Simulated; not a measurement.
# CsNiCl₃: which moments are parallel?

CsNiCl₃, hexagonal, space group P6₃/mmc (No. 194). Collinear spins, PBEsol+U. Red arrows stand for moments up, blue ones for moments down; the arrows' direction in space is only a way to draw them. Other atoms are drawn small. Thin lines mark a cell that repeats in the calculation.

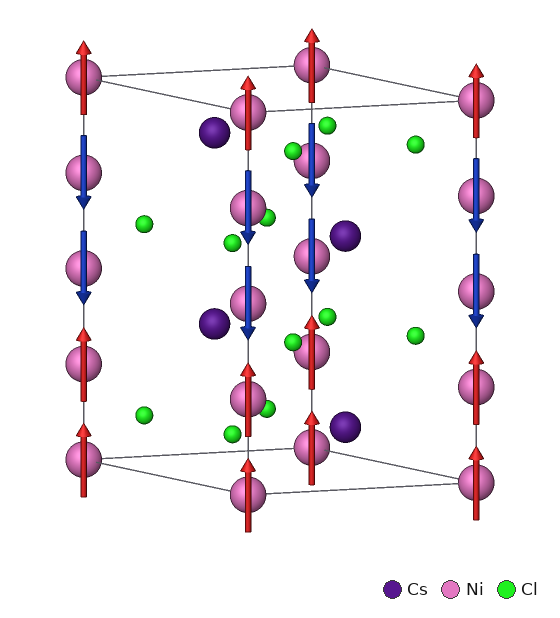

The Ni atoms carry 1.65 μB each, as the program attributes them to the atoms. Counted once each, as many moments point up as down, so the order is antiferromagnetic; the picture shows some atoms more than once. Seen from any one Ni atom, of the 2 Ni at 2.95 Å, 1 is parallel and 1 antiparallel; both Ni at 5.91 Å are antiparallel. Whether this order is the lowest in energy takes runs of other orders to tell.

The run (SCF, PBEsol+U, spin-polarised, CsNiCl3, 20 atoms, k-mesh 6×6×3, cutoff 420 eV) took 34 s on 8 threads of Arm Neoverse N1, shared host.
